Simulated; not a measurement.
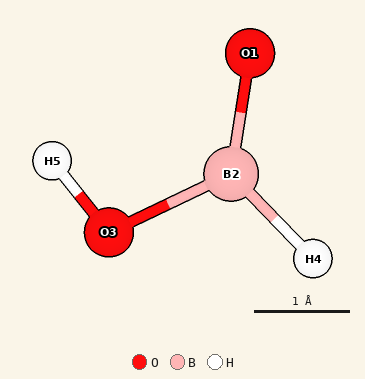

Figure 1. The structure (ball-and-stick view, seen at a tilt; atoms are numbered from 1 in the order of the input). Bond lengths as drawn: B–H 1.24 Å, B–O 1.29 to 1.44 Å and H–O 0.96 Å.

**Single-point calculation of BH2O2 (charge −1)**

- system: BH2O2, charge −1, SMILES [O-]BO
- method: RKS B3LYP-D4/def2-TZVPPD

The geometry is a minimum found at another level. The geometry comes from this level: PBE0-D4/def2-TZVPD.

The program's output
```
Functional definition: B3LYP
  name "B3LYP"
  cite "Stephens, Devlin, Chabalowski & Frisch, J. Phys. Chem. 98, 11623 (1994) doi:10.1021/j100096a001"
  cite "Becke, Phys. Rev. A 38, 3098 (1988) doi:10.1103/PhysRevA.38.3098"
  cite "Lee, Yang & Parr, Phys. Rev. B 37, 785 (1988) doi:10.1103/PhysRevB.37.785"
  cite "Vosko, Wilk & Nusair, Can. J. Phys. 58, 1200 (1980) doi:10.1139/p80-159"
  parameter a0 = 0.2
  parameter ax = 0.72
  parameter ac = 0.81
  exchange = (1 - a0 - ax)*slater_x + ax*b88_x + a0*exact_x
  correlation = (1 - ac)*vwn_rpa_c + ac*lyp_c
651 factors; their error is unknown
mean field evaluation 1: about -4806.9134 eV, gradient 2.9e1 eV
mean field evaluation 2: about -4796.9500 eV, gradient 7.6e1 eV
mean field evaluation 4: about -4808.5522 eV, gradient 5.1e0 eV
mean field evaluation 8: about -4808.5937 eV, gradient 5.3e-2 eV
mean field evaluation 16: about -4808.6012 eV, gradient 2.4e-5 eV
mean field -4808.60117740 eV, -176.7128338825 hartree, gradient 2.4e-5 eV, S^2 0.000000; 0 other end points of the search recorded, 0 dependent functions left out
reference -4808.60140377 eV, -176.7128422013 hartree; 12, 12 occupied and 139, 139 virtual orbitals, 651 factors
Total energy: -4808.69826132 eV, -176.7164016507 hartree
```

The run was set up as follows.

Input file
```yaml
crystal:
  periodic: [false, false, false]
  atoms:
    - {symbol: O, position_ang: [-0.106987, -1.404590, -0.289380]}
    - {symbol: B, position_ang: [-0.352878, -0.144099, -0.193640]}
    - {symbol: O, position_ang: [0.540446, 0.820348, 0.398202]}
    - {symbol: H, position_ang: [-1.376330, 0.442473, -0.584982]}
    - {symbol: H, position_ang: [1.295749, 0.285859, 0.669800]}
basis:
  gaussian: {orbitals: "def2-TZVPPD.json"}
total_charge: -1
hamiltonian: {xc: {name: B3LYP}, dispersion: d4}
```

Launched with:
```bash
dft run in.yaml --threads 2 --pin off --events-out ev --progress --plain --max-ram 4352MiB
```

Key numbers

- outcome: converged
- total energy: −4808.6983 eV
- mean-field energy: −4808.6014 eV
- dispersion energy: −0.0969 eV
- SCF solution under orbital rotations: stable
- hardware: 2 threads of AMD EPYC, 23 GiB of memory available, shared host
- wall time: 1.1 s (CPU time 2.1 s)
- peak memory: 0.21 GiB
